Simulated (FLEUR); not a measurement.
**Nb: 5 runs along one coordinate**

System: Nb (Im-3m, 1 atom in the cell).
Method: Kohn-Sham DFT of a periodic cell, LDA, all-electron, no spin polarisation (FLEUR MaX-R8.1 (later development tree)).

The 5 runs differ only in the geometry, by an even scaling of the cell at fixed fractional positions. The structure derives from an entry of the Crystallography Open Database.

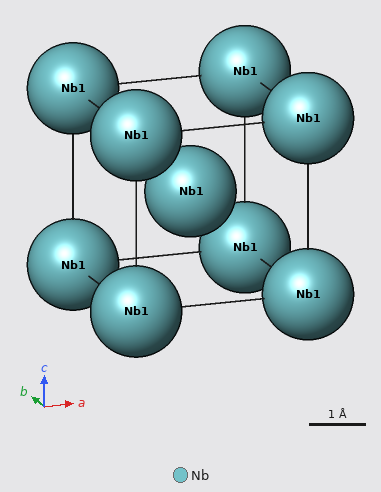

Figure 1. The structure of run 3 (spheres-only view of the cell 2 times as large as that of the calculation, set on its symmetry axes, seen slightly off an axis; atoms are numbered from 1 in the order of the input). An atom can appear more than once, as a periodic image.

### Input of run 3
```
<?xml version="1.0" encoding="UTF-8" standalone="no"?>
<fleurInput fleurInputVersion="0.39">
   <comment>
      Nb                                                                                                  
   </comment>
   <calculationSetup>
      <cutoffs Kmax="4.1" Gmax="12.7" GmaxXC="12.7" numbands="0"/>
      <scfLoop itmax="60" minDistance="0.00001" maxIterBroyd="15" imix="Anderson" alpha="0.05" precondParam="0.0" spinf="2.0" sdNocoIR="T"/>
      <coreElectrons ctail="T" frcor="F" kcrel="0" coretail_lmax="0"/>
      <xcFunctional name="vwn" relativisticCorrections="F"/>
      <magnetism jspins="1"/>
      <soc l_soc="F" theta="0.0" phi="0.0" spav="F"/>
      <expertModes spex="0" secvar="F"/>
      <geometryOptimization l_f="F" forcealpha="1.0" forcemix="BFGS" epsdisp="0.00001" epsforce="0.00001"/>
      <ldaU l_linMix="F" mixParam="0.05" spinf="1.0"/>
   </calculationSetup>
   <cell>
      <bzIntegration valenceElectrons="13.0" mode="hist" fermiSmearingEnergy="0.00183747">
         <kPointListSelection listName="default-1"/>
         <!-- k-points included here -->
         <xi:include xmlns:xi="http://www.w3.org/2001/XInclude" href="kpts.xml"> </xi:include>
      </bzIntegration>
      <!-- symmetry operations included here -->
      <xi:include xmlns:xi="http://www.w3.org/2001/XInclude" href="sym.xml"> </xi:include>
      <bulkLattice scale="1.0000000000">
         <bravaisMatrix>
            <row-1>   -3.1444097850281700     3.1444097850281700     3.1444097850281700</row-1>
            <row-2>    3.1444097850281700    -3.1444097850281700     3.1444097850281700</row-2>
            <row-3>    3.1444097850281700     3.1444097850281700    -3.1444097850281700</row-3>
         </bravaisMatrix>
      </bulkLattice>
   </cell>
   <atomSpecies>
      <species name="Niobium (Nb)" element="Nb" atomicNumber="41">
         <mtSphere radius="2.47" gridPoints="833" logIncrement="0.015"/>
         <atomicCutoffs lmax="10" lnonsphr="10"/>
         <electronConfig flipSpins="F">
            <coreConfig>(1s1/2) (2s1/2) (2p1/2) (2p3/2) (3s1/2) (3p1/2) (3p3/2) (3d3/2) (3d5/2)</coreConfig>
            <valenceConfig>(4s1/2) (4p1/2) (4p3/2) (5s1/2) (4d3/2) (4d5/2)</valenceConfig>
            <stateOccupation state="(5s1/2)" spinUp="0.500000" spinDown="0.500000"/>
            <stateOccupation state="(4d3/2)" spinUp="0.800000" spinDown="0.800000"/>
            <stateOccupation state="(4d5/2)" spinUp="1.200000" spinDown="1.200000"/>
         </electronConfig>
         <energyParameters s="5" p="5" d="4" f="4"/>
         <lo type="SCLO" l="0" n="4" eDeriv="0"/>
         <lo type="SCLO" l="1" n="4" eDeriv="0"/>
         <lo type="SCLO" l="1" n="4" eDeriv="1"/>
         <lo type="SCLO" l="2" n="4" eDeriv="2"/>
         <lo type="SCLO" l="3" n="4" eDeriv="2"/>
      </species>
   </atomSpecies>
   <atomGroups>
      <atomGroup species="Niobium (Nb)">
         <relPos label="                   1">.0000000000 .0000000000 .0000000000</relPos>
         <force calculate="T" relaxXYZ="TTT"/>
      </atomGroup>
   </atomGroups>
   <output dos="F" band="F" slice="F">
      <checks vchk="F" cdinf="F"/>
      <bandDOS minEnergy="-.5*Htr" maxEnergy="0.5*Htr" sigma="0.015" storeEVData="T"/>
      <vacuumDOS vacdos="F" integ="F" star="F" nstars="0" locx1="0.0" locy1="0.0" locx2="0.0" locy2="0.0" nstm="0" tworkf="0.0"/>
      <unfoldingBand unfoldBand="F" supercellX="1" supercellY="1" supercellZ="1"/>
      <plotting iplot="0" polar="F">
         <plot TwoD="T" vec1="  1.0  0.0  0.0" vec2="  0.0  1.0  0.0" vec3="  0.0  0.0  1.0" zero="  0.0  0.0  0.0" file="plot"/>
      </plotting>
      <chargeDensitySlicing numkpt="0" minEigenval="0.0" maxEigenval="0.0" nnne="0" pallst="F"/>
      <specialOutput eonly="F"/>
      <moessbauerParams electricFieldGradient="T" isomerShift="T" coreHyperfine="T" valenceHyperfine="T"/>
      <magneticCircularDichroism mcd="F" energyLo="-10.0" energyUp="0.0"/>
   </output>
  <!-- We include the file relax.xml here to enable relaxations (see documentation) -->
  <xi:include xmlns:xi="http://www.w3.org/2001/XInclude" href="relax.xml"> <xi:fallback/> </xi:include>
</fleurInput>
```

Command:
```bash
inpgen -f crystal.txt -profile fastHighL; fleur_MPI
```

Run 4 has the same physical settings and fractional positions; its lattice vectors (Å) are:
```
  -1.685847    1.685847    1.685847
   1.685847   -1.685847    1.685847
   1.685847    1.685847   -1.685847
```

### Results, with one run withheld

| run | volume per atom (Å³) | free energy per atom, from the lowest run given (meV) |
| --- | --- | --- |
| 1 | 17.322 | 0.00 |
| 2 | 17.691 | 7.85 |
| 3 | 18.428 | 47.16 |
| 4 | 19.165 | ? |
| 5 | 19.534 | 155.71 |

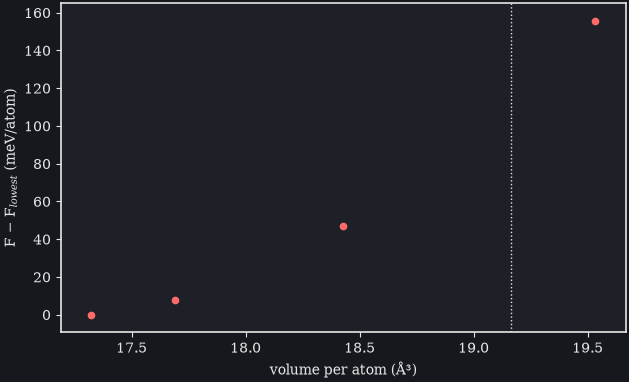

Figure 2. Free energy per atom of the runs given; the dotted line marks run 4.

Estimate the energy of run 4 from the others.

A quadratic polynomial in V^(−2/3) (the Birch–Murnaghan form), fitted to the 4 runs given, misses them by at most 0.13 meV per atom. With x = V^(−2/3) − 0.14447 Å⁻², it reads F = 32.526 − 11754 x + 1.0471e+06 x² (meV per atom). At run 4 it gives 113.84 meV per atom, and the run itself gives 113.71. The fit has no minimum inside this range.

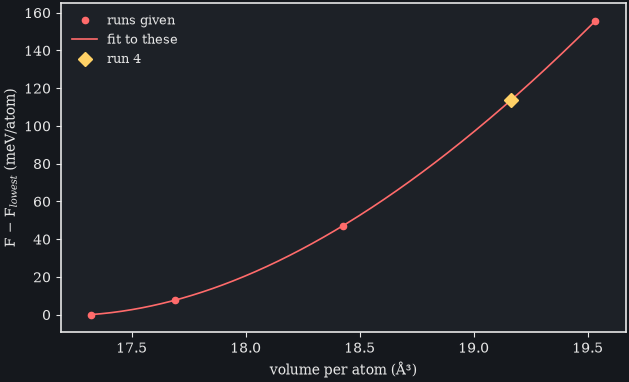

Figure 3. The fit and the withheld run.

### Output (run 4)
```
Welcome to FLEUR        (www.flapw.de)
      MaX-Release 8.1          (www.max-centre.eu)

 ========== k-point set info ==========
 Selected k-point list: default-1
 k-point list type: mesh
 11 x 11 x 11
 Number of k points: 56

 ------------Calculation Setup---------------------------
 Number of MPI-tasks      :            1
 Number of PE/node        :            1
 Number of OMP-threads    :            1
 Most efficient MPI parallelization for:
           1           2           4           7           8          14          28          56
 Additional eigenvalue parallelization possible
 Number of basis functions:          192
 Approximate size of matrices (H+S) per k-point:         0.001 GB
 --------------------------------------------------------

 Iteration:     1   Distance:      12.09360806 me/bohr^3

 Iteration:     2   Distance:      11.04584269 me/bohr^3

 Iteration:     3   Distance:       4.30356648 me/bohr^3

 Iteration:     4   Distance:       2.66217524 me/bohr^3

 Iteration:     5   Distance:       0.99993913 me/bohr^3

 Iteration:     6   Distance:       0.40611029 me/bohr^3

 Iteration:     7   Distance:       0.09419816 me/bohr^3

 Iteration:     8   Distance:       0.00526854 me/bohr^3

 Iteration:     9   Distance:       0.00946893 me/bohr^3

 Iteration:    10   Distance:       0.00028966 me/bohr^3

 Iteration:    11   Distance:       0.00025792 me/bohr^3

 Iteration:    12   Distance:       0.00001255 me/bohr^3

 Iteration:    13   Distance:       0.00000233 me/bohr^3

 ********************************************************************
 Run finished successfully
 Stop message:
   all done
 ********************************************************************
```

Timing: 5 timed runs behind this (LDA equation of state) needed 9.2 to 11 s of wall time each (median 10 s), on one thread of Arm Neoverse V2. The hosts were shared with other jobs, which can slow a run.
